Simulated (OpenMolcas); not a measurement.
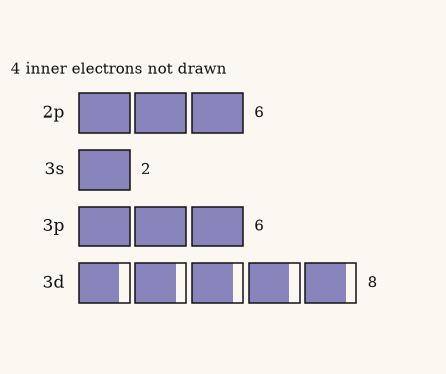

**Figure 1.** The outer shells of the leading configuration of the lowest level: a box for each of the 2l + 1 orbitals, shaded by the share of the shell that is filled, with the electron count at the right.

## Cu³⁺: multiconfigurational calculation

Cu³⁺, among 6 point charges of −1 e at 1.97 Å, trigonal antiprism (D3d), axial distortion 1.11, whose field is part of the energies. Computed at this level: state-averaged SS-CASPT2, IPEA shift 0.25, imaginary shift 0.1 hartree, closed shells 3s 3p correlated, active space 8 electrons in the shell 3d, basis ANO-RCC-VDZP, DKH2 scalar Hamiltonian, spin-orbit coupling by RASSI with atomic mean-field integrals (OpenMolcas).

### The input
```
&GATEWAY
Coord
1

Cu 0.0 0.0 0.0
Basis=ANO-RCC-VDZP
Group=XYZ
NoMove
AngMom=0.0 0.0 0.0
AMFI
XField
3 Angstrom 0
0.000000 1.718927 0.962388 -1.000000
1.488634 -0.859463 0.962388 -1.000000
1.488634 0.859463 -0.962388 -1.000000
&SEWARD
&RASSCF
FileOrb=start.orb
Symmetry=1
Spin=3
nActEl=8 0 0
Inactive=3 6
Ras2=5 0
CIRoot=10 10 1
SDav=10
CIMx=300
Iter=120 100
PrWF=0.3
OrbListing=Nothing
MaxOrb=0
>>> COPY $Project.JobIph JOB001
&RASSCF
FileOrb=start.orb
Symmetry=1
Spin=1
nActEl=8 0 0
Inactive=3 6
Ras2=5 0
CIRoot=15 15 1
SDav=15
CIMx=300
Iter=120 100
PrWF=0.3
OrbListing=Nothing
MaxOrb=0
>>> COPY $Project.JobIph JOB002
&RASSI
NrOfJobIphs=2 10 15
1 2 3 4 5 6 7 8 9 10
1 2 3 4 5 6 7 8 9 10 11 12 13 14 15
IphNames
JOB001
JOB002
EJob
SpinOrbit
DIPRint=1.0
SOCoupling=1000.0
Subsets=2
Property=9
'ANGMOM' 1 'ANGMOM' 2 'ANGMOM' 3 'MLTPL  1' 1 'MLTPL  1' 2 'MLTPL  1' 3
'AMFI' 1 'AMFI' 2 'AMFI' 3
SOProperty=3
'ANGMOM' 1 'ANGMOM' 2 'ANGMOM' 3
>>> COPY JOB001 $Project.JobIph
&CASPT2
Multistate=10 1 2 3 4 5 6 7 8 9 10
NoMult
Frozen=2 3
IPEA=0.25
Imaginary=0.1
MaxIter=60
WThr=0.0 0.3 0.05
PrWF=0.5
NoMix
>>> COPY JOB002 $Project.JobIph
&CASPT2
Multistate=15 1 2 3 4 5 6 7 8 9 10 11 12 13 14 15
NoMult
Frozen=2 3
IPEA=0.25
Imaginary=0.1
MaxIter=60
WThr=0.0 0.3 0.05
PrWF=0.5
NoMix
```

The file start.orb holds starting orbitals from an earlier step. A driver script formed the levels outside the program, from RASSI's spin-orbit matrix and the CASPT2 energies (for multi-state variants, the effective Hamiltonian), averaged over the components of each term or state. The log and the time are those of the CASPT2 step.

Launched with:
```bash
OMP_NUM_THREADS=1 MOLCAS_MEM=1689 MOLCAS_PROJECT=a pymolcas a.inp > a.log  # once for each step of the input, in one work folder
```

### Output (extracts)
```
--- CASPT2 ---
Orbital specifications:
      -----------------------

      Symmetry species                           1   2
                                                ag  au
      Frozen orbitals                            2   3
      Inactive orbitals                          1   3
      Active orbitals                            5   0
      Secondary orbitals                         7  13
      Deleted orbitals                           0   0
      Number of basis functions                 15  19
Type of calculation                        SS-CASPT2
      Fock operator                              state-specific
      IPEA shift                                 0.25
      Real shift                                 0.00
      Imaginary shift                            0.10
      The input orbitals will be transformed to quasi-canonical
Reference energy:       -1655.7565355492
      E2 (Non-variational):      -0.4156818094
      Shift correction:          -0.0000769621
      E2 (Variational):          -0.4157587715
      Total energy:           -1656.1722943207
      Residual norm:              0.0000000476
      Reference weight:           0.95047
      Contributions to the CASPT2 correlation energy
      Active & Virtual Only:         -0.2014709299
      One Inactive Excited:          -0.1651326096
      Two Inactive Excited:          -0.0490782698
Reference energy:       -1655.7516191226
      E2 (Non-variational):      -0.4189739182
      Shift correction:          -0.0000798521
      E2 (Variational):          -0.4190537703
      Total energy:           -1656.1706728929
      Residual norm:              0.0000000431
      Reference weight:           0.94945
      Contributions to the CASPT2 correlation energy
      Active & Virtual Only:         -0.2035749711
      One Inactive Excited:          -0.1661771543
      Two Inactive Excited:          -0.0492217928
::    CASPT2 Root  1     Total energy:  -1656.17229432
::    CASPT2 Root  2     Total energy:  -1656.17067289
::    CASPT2 Root  3     Total energy:  -1656.16589584
::    CASPT2 Root  4     Total energy:  -1656.16598702
::    CASPT2 Root  5     Total energy:  -1656.15974427
::    CASPT2 Root  6     Total energy:  -1656.15966776
::    CASPT2 Root  7     Total energy:  -1656.15662828
::    CASPT2 Root  8     Total energy:  -1656.08382369
::    CASPT2 Root  9     Total energy:  -1656.07196514
::    CASPT2 Root 10     Total energy:  -1656.07192239
--- CASPT2 ---
Orbital specifications:
      -----------------------

      Symmetry species                           1   2
                                                ag  au
      Frozen orbitals                            2   3
      Inactive orbitals                          1   3
      Active orbitals                            5   0
      Secondary orbitals                         7  13
      Deleted orbitals                           0   0
      Number of basis functions                 15  19
Type of calculation                        SS-CASPT2
      Fock operator                              state-specific
      IPEA shift                                 0.25
      Real shift                                 0.00
      Imaginary shift                            0.10
      The input orbitals will be transformed to quasi-canonical
Reference energy:       -1655.6685733847
      E2 (Non-variational):      -0.4320219944
      Shift correction:          -0.0000829560
      E2 (Variational):          -0.4321049505
      Total energy:           -1656.1006783352
      Residual norm:              0.0000000310
      Reference weight:           0.94753
      Contributions to the CASPT2 correlation energy
      Active & Virtual Only:         -0.2075001795
      One Inactive Excited:          -0.1673955028
      Two Inactive Excited:          -0.0571263121
Reference energy:       -1655.6685733783
      E2 (Non-variational):      -0.4320682850
      Shift correction:          -0.0000830196
      E2 (Variational):          -0.4321513047
      Total energy:           -1656.1007246829
      Residual norm:              0.0000000319
      Reference weight:           0.94752
      Contributions to the CASPT2 correlation energy
      Active & Virtual Only:         -0.2075596962
      One Inactive Excited:          -0.1673526447
      Two Inactive Excited:          -0.0571559442
::    CASPT2 Root  1     Total energy:  -1656.10067834
::    CASPT2 Root  2     Total energy:  -1656.10072468
::    CASPT2 Root  3     Total energy:  -1656.09971543
::    CASPT2 Root  4     Total energy:  -1656.09370481
::    CASPT2 Root  5     Total energy:  -1656.09371404
::    CASPT2 Root  6     Total energy:  -1656.05101276
::    CASPT2 Root  7     Total energy:  -1656.05097103
::    CASPT2 Root  8     Total energy:  -1656.04979462
::    CASPT2 Root  9     Total energy:  -1656.04896269
::    CASPT2 Root 10     Total energy:  -1656.04273413
::    CASPT2 Root 11     Total energy:  -1656.04267236
::    CASPT2 Root 12     Total energy:  -1656.03424773
::    CASPT2 Root 13     Total energy:  -1656.03435263
::    CASPT2 Root 14     Total energy:  -1656.03298443
::    CASPT2 Root 15     Total energy:  -1655.88794964
```

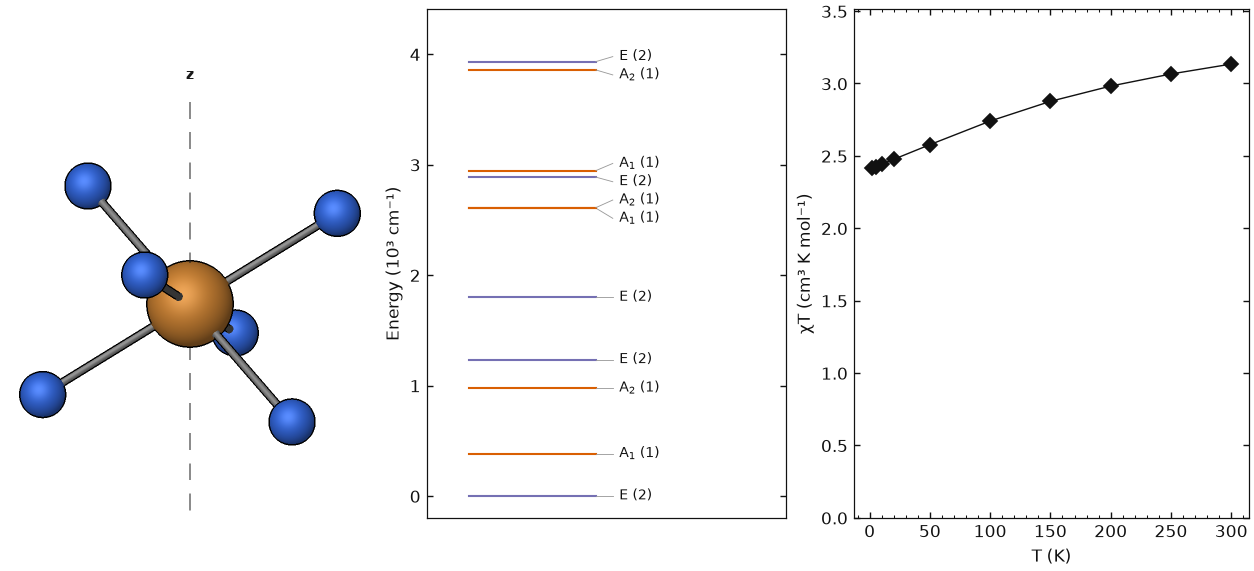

**Figure 2.** Cu³⁺ (3d⁸) among 6 point charges of −1 e at 1.97 Å, arranged as: trigonal antiprism (D3d), axial distortion 1.11, with its levels and susceptibility. Labels give the representation in O, Td, D4 or D3 as the site allows (double group for half-integer spin) where it could be assigned and, in brackets, the degeneracy; spin-free states, where drawn, share the zero of the spin-orbit levels. Powder susceptibility by Van Vleck's formula. The ground level is E, doubly degenerate, 100 % from states of spin multiplicity 3. Its principal g values are 0.00, 0.00 and 8.78, easy-axis. The next level lies at 383 cm⁻¹ (A₁). χT is 2.42 cm³ K mol⁻¹ at 2 K and 3.13 at 300 K, an effective moment of 5.01 μB.

### Results in brief

- outcome: converged
- energy of the lowest spin-free term: −1656.17229 hartree
- energy of the lowest spin-orbit level: −1656.17752 hartree
- CASPT2 correlation energy: −0.4158 hartree
- largest spread among components of a term: 23.0 cm⁻¹
- lowest reference weight: 0.943
- hardware: 1 thread of Intel Xeon (Sapphire Rapids), 192 GiB of memory available, shared host
- wall time: 2.3 s

### Remarks

To bear in mind: point charges lack covalency, field too small at true ligand charges.
